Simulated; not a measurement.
# Ge3N4 (Fd-3m): how G0W0 depends on its starting point, part 2 of 2

Aim: G0W0 for Ge3N4 (Fd-3m) on several starting functionals, at one mesh, band count and screening cutoff.

G0W0 on several functionals, plane waves, PAW. Known limits of the many-body steps: not at the basis limit; no spin-orbit coupling.

So far. Step 2 (G0W0 on PBE): The gap on the mesh goes from 1.89 eV to 2.89 eV, a correction of +1.00 eV, though a band edge has moved to another state.

In doubt: masses and optical values from hybrid runs of this build are listed as unsure (step 4), which bears on the screening that GW takes from such a start.

### Step 3. G0W0 on LDA

One-shot GW remembers its start. Another functional's orbitals and levels show by how much.

This step: G0W0 on LDA, plane waves, PAW; PAW set soft_1.

input.yaml

```yaml
crystal:
  lattice:
    - [0.0, 4.15455, 4.15455]
    - [4.15455, 0.0, 4.15455]
    - [4.15455, 4.15455, 0.0]
  atoms:
    - { symbol: Ge, position: [0.625, 0.625, 0.625] }
    - { symbol: Ge, position: [0.125, 0.625, 0.625] }
    - { symbol: Ge, position: [0.625, 0.625, 0.125] }
    - { symbol: Ge, position: [0.625, 0.125, 0.625] }
    - { symbol: Ge, position: [0.0, 0.0, 0.0] }
    - { symbol: Ge, position: [0.25, 0.25, 0.25] }
    - { symbol: "N", position: [0.3832, 0.3832, 0.3832] }
    - { symbol: "N", position: [0.3996, 0.8668, 0.8668] }
    - { symbol: "N", position: [0.3832, 0.3832, 0.8504] }
    - { symbol: "N", position: [0.8668, 0.3996, 0.8668] }
    - { symbol: "N", position: [0.8504, 0.3832, 0.3832] }
    - { symbol: "N", position: [0.8668, 0.8668, 0.8668] }
    - { symbol: "N", position: [0.3832, 0.8504, 0.3832] }
    - { symbol: "N", position: [0.8668, 0.8668, 0.3996] }
kpoints:
  mp_grid: { grid: [4, 4, 4] }
hamiltonian:
  xc: lda
  pseudopotentials: { kind: paw, paw: { folder: soft_1 }, xc_functional: pbe }
scf:
  occupations: { method: fixed }
gw:
  n_empty_bands: 365
  ecut_chi: 108
  qp_bands: [v4, c4]
  qp_kpoints: band_edges
  screening: { model: contour_deformation }
```

Run with:

```console
$ dft run input.yaml --threads 2 --pin off --max-ram 73728MiB --backend cuda --events-out ev --progress --plain --runs-dir out --devices 1 --max-vram 13GiB
```

Numbers of over 12 decimals in the logs are rounded to 6 here.

Log:

```text
GPUs: using 1 of 1 available (devices: 1).
[...]
GPU FFT provider: cuFFT
GPU libraries: cuBLAS 13.8.2, cuFFT 12.4.0, cuSOLVER 12.3.4
Crystal: 14 atoms, lattice volume = 143.417 Å³
Basis set: ecut = 420 eV, 2741 PW (Γ)
Bands: 76, of which v1, the nominal top of the filled ones, is band 62 counted from 1 (61 counted from 0)
Symmetry: 48 space group operations
[...]
k-points: 8 of 64
[...]
GPU buffer pool allocated for 64000 grid points (all kernels)
[...]
SCF iter   1: F=—  HF=-28291.489211 eV  |F-HF|=—  |Δ(HF+E_count)|=         —  Δρ=1.10e-1  dr2=1.56e1  ethr=3.10e-3  ⟨swp⟩=4.8  Hψ=2009  notcnv=0  defer=86
[...]
SCF iter   9: F=-28286.781080 eV  HF=-28286.781080 eV  |F-HF|=4.15e-10  |Δ(HF+E_count)|=   5.73e-7  Δρ=4.60e-6  dr2=1.87e-8  ethr=8.06e-11  ⟨swp⟩=2.0  Hψ=1836  notcnv=0
SCF 1 converged in 9 iterations: F = -28286.781080 eV  dr2 = 1.87e-8
[...]
NSCF: frozen V_eff on 8 k-points
[...]
G₀W₀ screening: q 1/8
[... further progress lines ...]
[...]
SCF converged after 9 iterations
Free energy (F): -28286.781080 eV
[...]
Internal energy: -28286.781080 eV  (E = F + TS)
E sigma→0 (E₀):  -28286.781080 eV
Fermi energy:    11.198780 eV
[...]
--- Band table (eV; the first three rows and the last of 8) ---
  k-point 0: bands = [... 58 lower, 10.8996, 11.1948, 11.1948, 11.1948, 13.0947, 13.1715, 13.1715, 13.1715, ... 10 higher]
  k-point 1: bands = [... 58 lower, 10.6167, 10.9355, 11.1032, 11.1032, 13.7257, 14.1405, 14.1405, 14.5226, ... 10 higher]
  k-point 2: bands = [... 58 lower, 10.5093, 10.6402, 11.1038, 11.1038, 14.6326, 14.7258, 15.7521, 15.7521, ... 10 higher]
  k-point 7: bands = [... 58 lower, 10.0312, 10.0312, 10.7844, 10.7844, 16.1405, 16.1405, 16.6673, 16.6673, ... 10 higher]
[...]
0    59     10.8996   -22.3973     3.2361   -19.0110  0.7684    10.7492    10.7495  root
     0    60     11.1948   -22.1916     3.1959   -18.8734  0.7687    11.0723    11.0725  root
     0    61     11.1948   -22.1916     3.1959   -18.8734  0.7687    11.0723    11.0725  root
     0    62     11.1948   -22.1916     3.1959   -18.8734  0.7687    11.0723    11.0725  root
     0    63     13.0947   -14.4904    -3.7607   -19.2878  0.8000    14.1392    14.1314  root
     0    64     13.1715   -11.0017    -3.7795   -15.6309  0.8145    14.0262    14.0211  root
     0    65     13.1715   -11.0017    -3.7795   -15.6309  0.8145    14.0262    14.0211  root
     0    66     13.1715   -11.0017    -3.7795   -15.6309  0.8145    14.0262    14.0211  root
[...]
7    63     16.1405   -12.8982    -4.8326   -19.0466  0.7767    17.4812    17.4563  root
     7    64     16.1405   -12.8982    -4.8326   -19.0466  0.7767    17.4812    17.4563  root
     7    65     16.6673   -13.1500    -4.8009   -19.2948  0.7852    18.0353    18.0112  root
     7    66     16.6673   -13.1500    -4.8009   -19.2948  0.7852    18.0353    18.0112  root
```

Wall time 30 s (1 × NVIDIA H100 80GB HBM3 (shared by 6 runs) with 2 threads of AMD EPYC 7R13 (Zen 3), shared host); peak memory 1.5 GiB.

This step gave:

| Quantity | Value |
| --- | --- |
| bands summed | 427 |
| RPA ε∞ on this mesh (eigenvalues) | 7.191, 7.191, 7.191 |
| plane waves in the screening matrix | 339 |
| q-points in the mesh | 64 |
| G0W0 gap on the mesh | 2.913 eV |
| k of the valence top | 0, 0.25, -0.25 |
| k of the conduction bottom | 0, 0, 0 |
| starting gap on the mesh | 1.896 eV |
| Z at the valence top | 0.7702 |
| Z at the conduction bottom | 0.8145 |
| least direct G0W0 gap on the computed points | 2.949 eV |

Against the run with 4×4×4 mesh, 365 empty bands, screening to 108 eV, PAW set soft_1 files on PBE, the gap moves by +0.02 eV.

### Step 4. G0W0 on HSE06

This step: G0W0 on HSE06, plane waves, PAW; PAW set soft_1.

Edit input.yaml of step 3 so:

```diff
@@ -23,4 +23,4 @@
 hamiltonian:
-  xc: lda
-  pseudopotentials: { kind: paw, paw: { folder: soft_1 }, xc_functional: pbe }
+  xc: hse06
+  pseudopotentials: { kind: paw, paw: { folder: soft_1 } }
 scf:
```

Log:

```text
GPUs: using 1 of 1 available (devices: 1).
[...]
davidson cushion auto → on  (no smearing: the cushion is to keep the highest requested band from converging to the state above it; pin scf.eigensolver.cushion to override)
[...]
GPU FFT provider: cuFFT
GPU libraries: cuBLAS 13.8.2, cuFFT 12.4.0, cuSOLVER 12.3.4
Crystal: 14 atoms, lattice volume = 143.417 Å³
Basis set: ecut = 420 eV, 2741 PW (Γ)
[...]
0    65     14.0259   -10.3100    -3.7049   -14.3681  0.8408    14.3798    14.3792  root
     0    66     14.0259   -10.3100    -3.7049   -14.3681  0.8408    14.3798    14.3792  root
[...]
7    63     17.3450   -12.4223    -4.4898   -17.5819  0.8097    18.0184    18.0148  root
     7    64     17.3450   -12.4223    -4.4898   -17.5819  0.8097    18.0184    18.0148  root
     7    65     17.8975   -12.6852    -4.4997   -17.8557  0.8154    18.5716    18.5682  root
     7    66     17.8975   -12.6852    -4.4997   -17.8557  0.8154    18.5716    18.5682  root
[key lines of the parts left out:]
Free energy (F): -28845.358368 eV
Fermi energy:    10.731229 eV
```

Wall time 59 s (1 × NVIDIA H100 80GB HBM3 (shared by 6 runs) with 2 threads); peak memory 2.4 GiB.

This step gave:

```
bands summed                                 : 427
RPA ε∞ on this mesh (eigenvalues)            : 5.439, 5.439, 5.439
plane waves in the screening matrix          : 339
G0W0 gap on the mesh                         : 3.407 eV
k of the valence top                         : 0, 0.25, -0.25
k of the conduction bottom                   : 0, 0, 0
starting gap on the mesh                     : 3.204 eV
least direct G0W0 gap on the computed points : 3.454 eV
```

Against the run with 4×4×4 mesh, 365 empty bands, screening to 108 eV, PAW set soft_1 files on LDA, the gap moves by +0.49 eV, while the start moved by +1.31 eV.

### Step 5. Side by side

All on the 4×4×4 mesh with 365 empty bands and screening to 108 eV. Times are wall times on 1 × NVIDIA H100 80GB HBM3 (shared by 6 runs) with 2 threads of AMD EPYC 7R13 (Zen 3), shared host, good to a factor of about two.

| start | starting gap (eV) | shift (eV) | G0W0 gap (eV) | RPA ε∞ (harmonic mean) | Z (valence, conduction) | time |
| --- | --- | --- | --- | --- | --- | --- |
| PBE | 1.89 | +1.00 | 2.89 | 7.04 | 0.77, 0.82 | 28 s |
| LDA | 1.90 | +1.02 | 2.91 | 7.19 | 0.77, 0.81 | 30 s |
| HSE06 | 3.20 | +0.20 | 3.41 | 5.44 | 0.80, 0.84 | 59 s |

How the two edges are built up, in eV (the quasiparticle level is the starting level plus Σx plus Σc less Vxc):

| run | edge | start | Σx | Σc | Vxc | Z | QP |
| --- | --- | --- | --- | --- | --- | --- | --- |
| PBE | valence top | 11.53 | -22.29 | 3.14 | -18.90 | 0.77 | 11.29 |
| PBE | conduction bottom | 13.67 | -10.89 | -3.73 | -15.13 | 0.82 | 14.18 |
| LDA | valence top | 11.20 | -22.23 | 3.07 | -19.07 | 0.77 | 11.11 |
| LDA | conduction bottom | 13.17 | -11.00 | -3.78 | -15.63 | 0.81 | 14.02 |
| HSE06 | valence top | 10.73 | -22.30 | 2.95 | -19.59 | 0.80 | 10.97 |
| HSE06 | conduction bottom | 14.03 | -10.31 | -3.70 | -14.37 | 0.84 | 14.38 |

For a hybrid start, Vxc holds its share of exact exchange. Where G0W0 reorders the edges (PBE, LDA and HSE06), the two states listed lie further apart at the start than the starting gap.

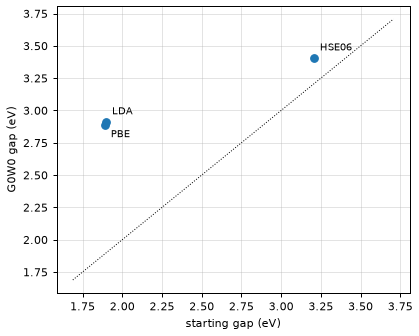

G0W0 gap against starting gap; on the dotted line the correction would vanish.

### Step 6. Outcome

```
G0W0@PBE     : 2.89 eV (start 1.89 eV)
G0W0@LDA     : 2.91 eV (start 1.90 eV)
G0W0@HSE06   : 3.41 eV (start 3.20 eV)
known limits : not at the basis limit; no spin-orbit coupling
```

In words: The starting gaps span 1.32 eV and the G0W0 gaps 0.52 eV. Between PBE and HSE06, 0.52 eV of the 1.32 eV survives, 39 %. HSE06 screens less than PBE (ε∞ 5.44 against 7.04). Of the 0.52 eV by which its G0W0 gap is higher, the correlation part gives +0.22 eV, and exchange with the one-particle terms, which follow the orbitals, +0.30 eV. The smallest correction, +0.20 eV, is on HSE06, the start nearest to reproducing itself. Bands and cutoff are finite, so the gap is not at the basis limit. The miss can reach some tenths of an eV and take either sign; the mesh is an error of its own. The many-body steps are scalar-relativistic: spin-orbit coupling is not in them.

[Paths, hosts, dates, memory and timing lines, banners, echoed tables and standing remarks are left out of the program output.]

[Logs are printed without paths, hosts, clocks, repeated set-up lines and the standing remarks that a program may print on its own settings, such as how far it seeks lower states.]

[Runs of the session that timed out or met a known fault of the program may be left out.]

[Cells called generated may have been cut or substituted from an entry of the Crystallography Open Database or the Materials Project.]

[Hosts, paths, dates, database ids (printed as entryN), source tags and the programs' standing remarks are cut or masked in the printed files.]
